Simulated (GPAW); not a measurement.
The Cl K edge of atom 2 in AgCl (Pm-3m), with 8 Ag at 2.97 Å (cubic, site symmetry m-3m), was computed in 2 ways: excited-electron core hole (neutral cell) and no core hole. Program and functional: GPAW, LDA, Gaussian full width 0.9 eV up to 4 eV, rising linearly to 3.5 eV at 25 eV; cells of 2 and 16 atoms (the run without a hole in the smaller).

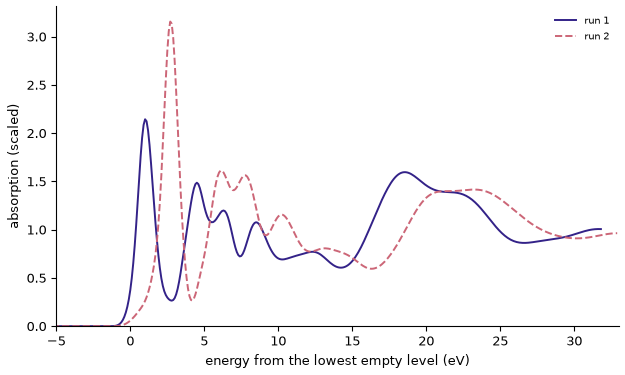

Each run is counted from its own lowest empty level or Fermi level and scaled to a mean of 1 over its first 20 eV.

**Question.** Which run is which?

Run 1: excited-electron core hole (neutral cell) (area from −2 to 6 eV 6.4, main maxima 1.0 eV (2.14), 4.5 eV (1.49), 6.3 eV (1.20) and 18.5 eV (1.60)). Run 2: no core hole (area from −2 to 6 eV 6.2, main maxima 2.7 eV (3.16), 6.1 eV (1.61), 7.8 eV (1.56) and 23.2 eV (1.42)). With each curve scaled to its own mean, the area from −2 to 6 eV with the hole is 6.4 against 6.2, and the centre of weight from −1 to 20 eV moves by +0.8 eV (first and strongest maxima below 20 eV: 2.7 eV (3.16), 6.1 eV (1.61) and 7.8 eV (1.56) without the hole, 1.0 eV (2.14), 4.5 eV (1.49) and 18.5 eV (1.60) with it); the shape changes all the same, by 62 % r.m.s.

Wall times of the underlying runs (GPAW, LDA, AgCl, cutoff 430 eV), all on 4 MPI ranks of Arm Neoverse V2, shared host:

| run | atoms | k-mesh | spectrum's k-mesh | empty bands | core hole | wall time |
| --- | --- | --- | --- | --- | --- | --- |
| SCF | 2 | 7×7×7 | – | – | – | 3.2 s |
| core-level spectrum | 2 | 10×10×10 | 9×9×9 | 27 | – | 16 s |
| core-level spectrum | 16 | 4×4×4 | 5×5×5 | 195 | XCH | 6.8 min |

[Hosts, paths, dates, database ids (printed as entryN), source tags and the programs' standing remarks are cut or masked in the printed files.]

[Lists of maxima count a maximum above −3 eV only where it reaches 4 % of the highest in the window and stands out from its surroundings by 2 % of it (1.5 % where it reaches 55 %); shoulders and weaker maxima are passed over, and of the rest the first, up to two pre-edge ones and the few strongest are named.]
